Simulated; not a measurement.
# TmSb: what the fields show

The calculation's input:

```
crystal:
  lattice:
    - [0.0, 3.0527, 3.0527]
    - [3.0527, 0.0, 3.0527]
    - [3.0527, 3.0527, 0.0]
  atoms:
    - { symbol: Tm, position: [0.5, 0.5, 0.5], spin: 2.0 }
    - { symbol: Sb, position: [0.0, 0.0, 0.0] }
hamiltonian:
  xc: pbesol
  pseudopotentials: { kind: paw }
magnetization:
  spin_polarized: true
kpoints:
  mp_grid: { grid: [8, 8, 8] }
scf:
  occupations: { method: fermi_dirac, width: 0.05 }
output:
  forces: true
  stress: true
  write_density: true
  write_potential: true
  elf: true
  volumetric_format: npy
relax:
  f_tol: 0.01
  max_steps: 40
  cell: { stress_tol: 0.05 }
```

Launched as:

```sh
dft run input.yaml --threads 2 --pin off --max-ram 5632MiB --backend cpu --events-out ev --progress --plain --runs-dir out
```

Below, planes, directions and counts refer to the conventional cell (a = 6.12 Å, b = 6.12 Å, c = 6.12 Å, α = 90.00°, β = 90.00°, γ = 90.00°).

The fields are those of the relaxed geometry.

Space group Fm-3m; the SCF solution may not be the lowest one; no Hubbard U on the f states and no spin–orbit coupling; spin-polarised.

Theory: Kohn-Sham DFT of a periodic cell, PBEsol, built-in PAW.

The density is the valence pseudo-density of a PAW calculation; it isn't the true density close to the nuclei.

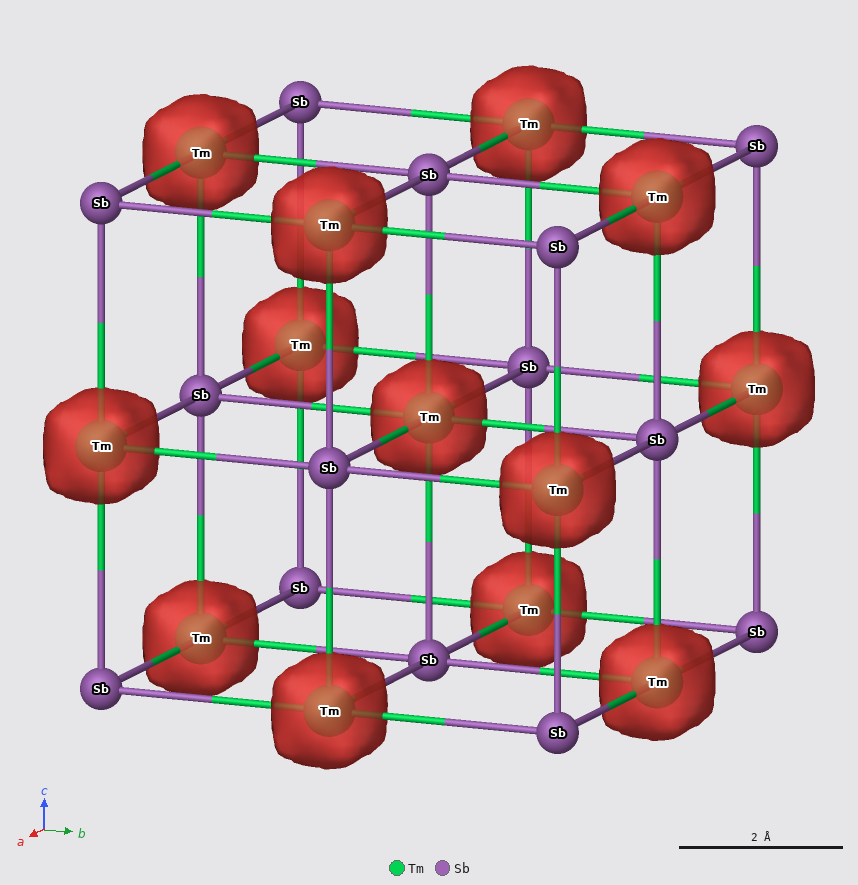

Figure 1. Isosurfaces of the magnetisation density (up minus down) at +0.1 (red) and −0.1 e/Å³ (blue), seen slightly off an axis. Sticks mark near contacts.

> Which atoms carry the moments, and with what signs?

The spin density sits on Tm: +1.4 μB (×4) in one cell of 8 atoms: parallel moments, as they must be, since the calculation's own cell holds one magnetic site. The cell of the calculation (2 atoms) carries 1.5 μB of net spin moment. Only one sign reaches the isovalue.

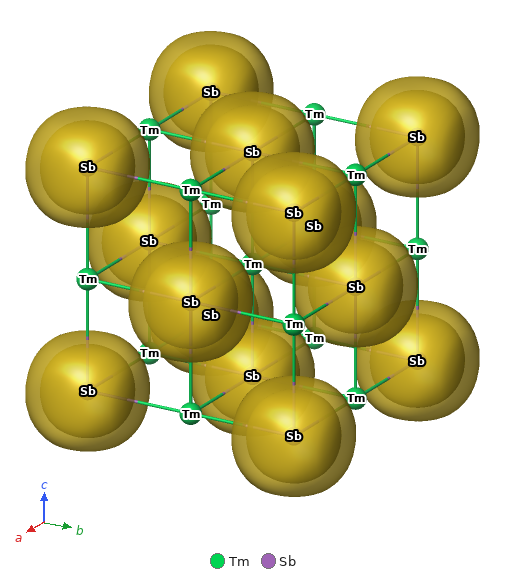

Figure 2. Isosurface of the ELF at 0.55 (yellow), seen at an oblique angle. Only the valence region is drawn (cores and ρ < 0.01 e/Å³ removed). Sticks mark near contacts.

> What do the ELF domains correspond to?

The ELF exceeds this value in four regions wrapped around Sb (the valence shell of each), counted in one cell of 8 atoms. Regions shared between cells count once. Profiles from the grid: Tm–Sb (3.06 Å): the ELF peaks at about 0.60 in the valence shell of Sb, 1.3 Å from its nucleus, and is about 0.40 at the midpoint.

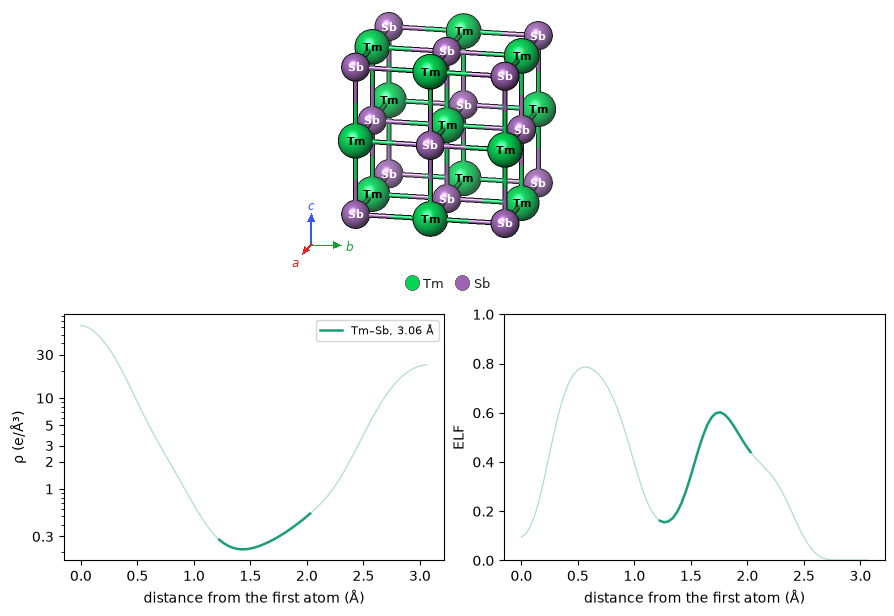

Figure 3. Valence pseudo-density and ELF along straight lines between neighbouring atoms. Thin, pale parts lie inside the atomic spheres. The structure is drawn too.

> What can be read from the curves?

Tm–Sb (3.06 Å): ρ at the midpoint is about 0.23 e/Å³; the ELF peaks at about 0.60 in the valence shell of Sb, 1.3 Å from its nucleus, and is about 0.40 at the midpoint.

Cost: the PBEsol cell relaxation behind this (2 atoms in its input) needed 16 s of wall time on 2 threads of Arm Neoverse V1, with a peak memory of 0.42 GiB. The host was shared, so the time is rough. The program was a development build.
